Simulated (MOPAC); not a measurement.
**C4H8 (SMILES C/C=C/C) at PM6-ORG**

Aim: the adiabatic ionisation energy of C4H8 at PM6-ORG, from 2 runs. 

The results are computed with MOPAC 23.2.5.

**The experiment to reproduce.**

Active Thermochemical Tables quotes, for the gas at 298.15 K: heat of formation -2.7 kcal/mol.

The runs below are set against these values where they give the same quantity.

**1. Starting point**

C4H8: 12 atoms, total charge 0, spin state singlet. As SMILES, `C/C=C/C`. All atoms were displaced at random from a relaxed shape. The run starts from this shape.

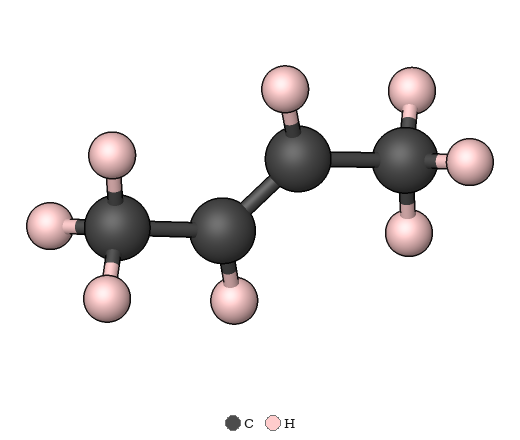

Viewed from a chosen angle; carbon dark grey, hydrogen pink.

**2. A structure relaxation at PM6-ORG**

c4h8.mop

```
PM6-ORG GNORM=0.01 CYCLES=300 MULLIK PRECISE DISP AUX(PRECISION=9) THREADS=1
PM6-ORG optimise

C     -1.368336     1.349599     0.321485
C     -0.602021     0.072953     0.236791
C      0.611481    -0.064985    -0.211966
C      1.390823    -1.373646    -0.331388
H     -2.270171     1.324464    -0.275676
H     -1.673457     1.556149     1.355758
H     -0.747060     2.198426    -0.029555
H     -1.157426    -0.838538     0.561500
H      1.139307     0.827478    -0.559100
H      1.649521    -1.572224    -1.365240
H      2.275761    -1.317512     0.272894
H      0.757386    -2.210017     0.024586
```

On the command line:

```
$ mopac c4h8.mop
```

c4h8.out:

```text
MOPAC v23.2.5
PM6-ORG CALCULATION RESULTS
[...]
 *  GNORM      - EXIT WHEN GRADIENT NORM DROPS BELOW 0.010
[...]
           Empirical Formula: C4 H8  =    12 atoms
      MOLECULAR POINT GROUP   :   C2h
[...]
 CYCLE:     1 TIME:   0.008 TIME LEFT:  2.00D  GRAD.:   324.334 HEAT: 0.6097494
[...]
 CYCLE:    51 TIME:   0.008 TIME LEFT:  2.00D  GRAD.:     0.010 HEAT: -4.326194
[...]
     SCF FIELD WAS ACHIEVED
[...]
                              SUM =         -4.32619 KCAL/MOL = FINAL HEAT OF FORMATION
          TOTAL ENERGY            =       -597.66271 EV
          ELECTRONIC ENERGY       =      -2191.79300 EV
          CORE-CORE REPULSION     =       1594.13030 EV
          COSMO AREA              =        111.83 SQUARE ANGSTROMS
          COSMO VOLUME            =         94.67 CUBIC ANGSTROMS
          GRADIENT NORM           =          0.00975          =       0.00281 PER ATOM
          IONIZATION POTENTIAL    =          9.673343 EV
          HOMO LUMO ENERGIES (EV) =         -9.673  1.868
          NO. OF FILLED LEVELS    =         12
          MOLECULAR WEIGHT        =         56.1072         POINT GROUP:  C2h
[...]
                             CARTESIAN COORDINATES
   1    C       -1.355834840     1.348221721     0.324196702
   2    C       -0.619316738     0.052013153     0.231859024
   3    C        0.627306879    -0.059883991    -0.228041779
   4    C        1.363452631    -1.356269511    -0.320960609
   5    H       -2.272214467     1.313263595    -0.277345016
   6    H       -1.656123733     1.547036259     1.360091200
   7    H       -0.768313291     2.208249493    -0.019725882
   8    H       -1.179479060    -0.815920651     0.572070899
   9    H        1.187541438     0.808019947    -0.568210480
  10    H        1.656072277    -1.558654946    -1.358375142
  11    H        2.284226352    -1.319137738     0.273670202
  12    H        0.778555255    -2.215183579     0.030154470
[...]
              NET ATOMIC CHARGES AND DIPOLE CONTRIBUTIONS
  ATOM NO.   TYPE          CHARGE      No. of ELECS.   s-Pop       p-Pop
    1          C          -0.153123        4.1531     0.97426     3.17886
    2          C          -0.074092        4.0741     1.03496     3.03913
    3          C          -0.074089        4.0741     1.03496     3.03913
    4          C          -0.153125        4.1531     0.97426     3.17886
    5          H           0.057181        0.9428     0.94282
    6          H           0.057127        0.9429     0.94287
    7          H           0.054618        0.9454     0.94538
    8          H           0.058288        0.9417     0.94171
    9          H           0.058291        0.9417     0.94171
   10          H           0.057167        0.9428     0.94283
   11          H           0.057140        0.9429     0.94286
   12          H           0.054618        0.9454     0.94538
 DIPOLE           X         Y         Z       TOTAL
 POINT-CHG.    -0.000    -0.000    -0.001     0.001
 HYBRID        -0.000    -0.000    -0.000     0.000
 SUM           -0.001    -0.000    -0.001     0.001
[...]
 * JOB ENDED NORMALLY *
[...]
```

Run time: 0.18 s. Hardware: 1 thread of Arm Neoverse N1, shared host.

Steps, from the record of the run:

```csv
step,energy from the first frame kept (eV),largest force (eV/Å)
0,0.0000,9.9034
3,-0.1844,1.1501
6,-0.2113,0.1056
9,-0.2131,0.1512
12,-0.2138,0.0245
15,-0.2140,0.0089
18,-0.2140,0.0030
21,-0.2140,0.0046
24,-0.2140,0.0016
27,-0.2140,0.0029
30,-0.2140,0.0402
33,-0.2138,0.1285
36,-0.2140,0.0013
39,-0.2140,0.0021
42,-0.2140,0.0005
45,-0.2140,0.0007
48,-0.2140,0.0005
50,-0.2140,0.0002
```

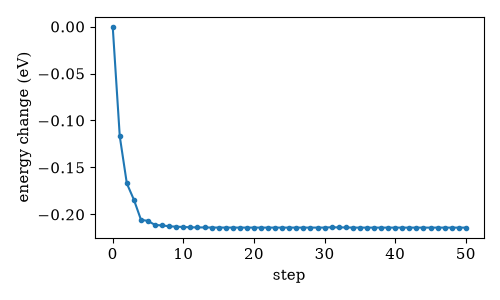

Energy along the run.

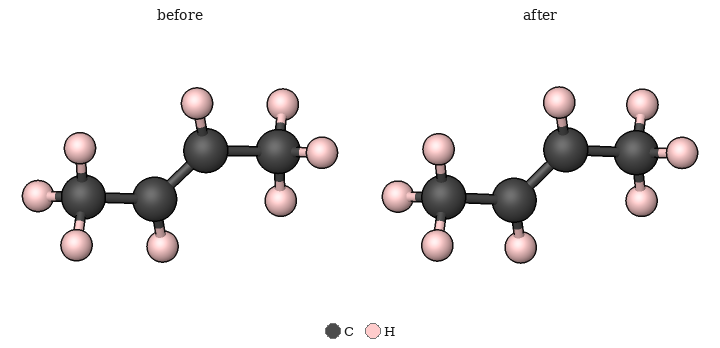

Before and after, at one scale.

After the run. Bond lengths: C1–C2 1.494 Å, C2–C3 1.333 Å, C3–C4 1.494 Å, C1–H5 1.097 Å, C1–H6 1.097 Å, C1–H7 1.097 Å, C2–H8 1.088 Å, C3–H9 1.088 Å, C4–H10 1.097 Å, C4–H11 1.097 Å, C4–H12 1.097 Å. Some angles: C1–C2–C3 123.7°, C2–C3–C4 123.7°, C1–C2–H8 114.8°, C3–C2–H8 121.5°, C2–C1–H5 110.5°, C2–C1–H6 110.5°, C2–C1–H7 113.4°, C2–C3–H9 121.5°, C4–C3–H9 114.8°, C3–C4–H10 110.5°.

**3. The doublet cation: a structure relaxation at PM6-ORG**

c4h8.mop

```
PM6-ORG CHARGE=1 GNORM=0.05 DOUBLET CYCLES=300 DISP AUX(PRECISION=6) THREADS=1
job C4H8

C -1.355835 1 1.348222 1 0.324197 1
C -0.619317 1 0.052013 1 0.231859 1
C 0.627307 1 -0.059884 1 -0.228042 1
C 1.363453 1 -1.356270 1 -0.320961 1
H -2.272214 1 1.313264 1 -0.277345 1
H -1.656124 1 1.547036 1 1.360091 1
H -0.768313 1 2.208249 1 -0.019726 1
H -1.179479 1 -0.815921 1 0.572071 1
H 1.187541 1 0.808020 1 -0.568210 1
H 1.656072 1 -1.558655 1 -1.358375 1
H 2.284226 1 -1.319138 1 0.273670 1
H 0.778555 1 -2.215184 1 0.030154 1
```

On the command line:

```
$ mopac c4h8.mop
```

c4h8.out, cut to the lines that bear on the results:

```text
MOPAC v23.2.5
PM6-ORG CALCULATION RESULTS
[...]
 *  GNORM      - EXIT WHEN GRADIENT NORM DROPS BELOW 0.050
[...]
           Empirical Formula: C4 H8  =    12 atoms
      MOLECULAR POINT GROUP   :   C2h
[...]
 CYCLE:     1 TIME:   0.008 TIME LEFT:  2.00D  GRAD.:   213.869 HEAT:  210.0488
[...]
 CYCLE:    23 TIME:   0.000 TIME LEFT:  2.00D  GRAD.:     0.049 HEAT:  202.2665
[...]
     SCF FIELD WAS ACHIEVED
[...]
                              SUM =        202.26649 KCAL/MOL = FINAL HEAT OF FORMATION
          TOTAL ENERGY            =       -588.71252 EV
          ELECTRONIC ENERGY       =      -2174.01195 EV
          CORE-CORE REPULSION     =       1585.29943 EV
          COSMO AREA              =        111.00 SQUARE ANGSTROMS
          COSMO VOLUME            =         94.10 CUBIC ANGSTROMS
          GRADIENT NORM           =          0.04938          =       0.01425 PER ATOM
          IONIZATION POTENTIAL    =         16.454289 EV
          ALPHA SOMO LUMO (EV)    =        -16.454 -6.476
          BETA  SOMO LUMO (EV)    =        -18.735 -8.203
          NO. OF ALPHA ELECTRONS  =         12
          NO. OF BETA  ELECTRONS  =         11
          MOLECULAR WEIGHT        =         56.1072         POINT GROUP:  C2h
[...]
                             CARTESIAN COORDINATES
[...]
              NET ATOMIC CHARGES AND DIPOLE CONTRIBUTIONS
  ATOM NO.   TYPE          CHARGE      No. of ELECS.   s-Pop       p-Pop
    1          C          -0.238865        4.2389     0.98742     3.25145
    2          C           0.212705        3.7873     1.10844     2.67885
    3          C           0.212694        3.7873     1.10845     2.67886
    4          C          -0.238848        4.2388     0.98742     3.25142
    5          H           0.151347        0.8487     0.84865
    6          H           0.151538        0.8485     0.84846
    7          H           0.117048        0.8830     0.88295
    8          H           0.106240        0.8938     0.89376
    9          H           0.106245        0.8938     0.89375
   10          H           0.151660        0.8483     0.84834
   11          H           0.151192        0.8488     0.84881
   12          H           0.117043        0.8830     0.88296
 DIPOLE           X         Y         Z       TOTAL
[...]
                    (S**2)  =    0.753274
[...]
 * JOB ENDED NORMALLY *
[...]
```

It took 0.1 s on 1 thread of Arm Neoverse N1, shared host.

The path in brief:

```csv
step,energy from the first frame kept (eV),largest force (eV/Å)
0,0.0000,6.3081
1,-0.2395,2.4224
2,-0.3084,0.6422
3,-0.3212,0.4102
4,-0.3234,0.4597
5,-0.3299,0.1946
6,-0.3319,0.1981
7,-0.3347,0.1658
8,-0.3354,0.2094
9,-0.3364,0.0893
10,-0.3369,0.1007
11,-0.3372,0.0195
12,-0.3373,0.0316
13,-0.3373,0.0535
14,-0.3374,0.0134
15,-0.3374,0.0095
16,-0.3375,0.0153
17,-0.3375,0.0119
18,-0.3375,0.0029
19,-0.3375,0.0017
20,-0.3375,0.0016
21,-0.3375,0.0014
22,-0.3375,0.0009
```

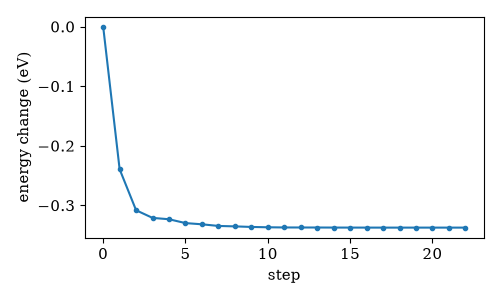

Energy along the run.

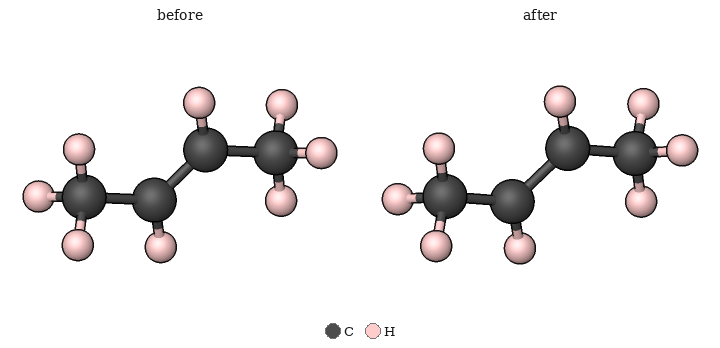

Before and after, at one scale.

After the run. Bond lengths: C1–C2 1.450 Å, C2–C3 1.425 Å, C3–C4 1.450 Å, C1–H5 1.113 Å, C1–H6 1.113 Å, C1–H7 1.105 Å, C2–H8 1.098 Å, C3–H9 1.098 Å, C4–H10 1.113 Å, C4–H11 1.113 Å, C4–H12 1.105 Å. Some angles: C1–C2–C3 122.5°, C2–C3–C4 122.5°, C1–C2–H8 118.0°, C3–C2–H8 119.5°, C2–C1–H5 110.6°, C2–C1–H6 110.6°, C2–C1–H7 116.0°, C2–C3–H9 119.5°, C4–C3–H9 118.0°, C3–C4–H10 110.5°.

**4. What came out**

Level: PM6-ORG.

```
                                                               quantity           value
                                run 1, PM6-ORG: total energy at the end    -21.96370 Eh
                                          run 1, PM6-ORG: dipole moment          0.00 D
                                            run 1, PM6-ORG: HOMO energy        -9.67 eV
                                            run 1, PM6-ORG: LUMO energy         1.87 eV
                                          run 1, PM6-ORG: HOMO–LUMO gap        11.54 eV
                                      run 1, PM6-ORG: dispersion energy   -75.39 kJ/mol
                                      run 1, PM6-ORG: heat of formation   -4.3 kcal/mol
                                doublet cation: total energy at the end    -21.63479 Eh
                             doublet cation: HOMO energy (over α and β)       -16.45 eV
                             doublet cation: LUMO energy (over α and β)        -8.20 eV
                                      doublet cation: dispersion energy   -73.75 kJ/mol
                                      doublet cation: heat of formation  202.3 kcal/mol
                                                   doublet cation: ⟨S²⟩           0.753
adiabatic ionisation energy (to the doublet cation, no zero-point term)        8.959 eV
```

What this shows: The adiabatic ionisation energy (to the doublet cation, no zero-point term) is 8.96 eV (864 kJ/mol). The optimisation (run 1, PM6-ORG) took 50 steps and changed the energy by -0.214 eV. The measured heat of formation at 298 K is -2.7 kcal/mol (Active Thermochemical Tables); the method is off by -1.7 kcal/mol. The optimisation (doublet cation) took 22 steps and changed the energy by -0.337 eV.
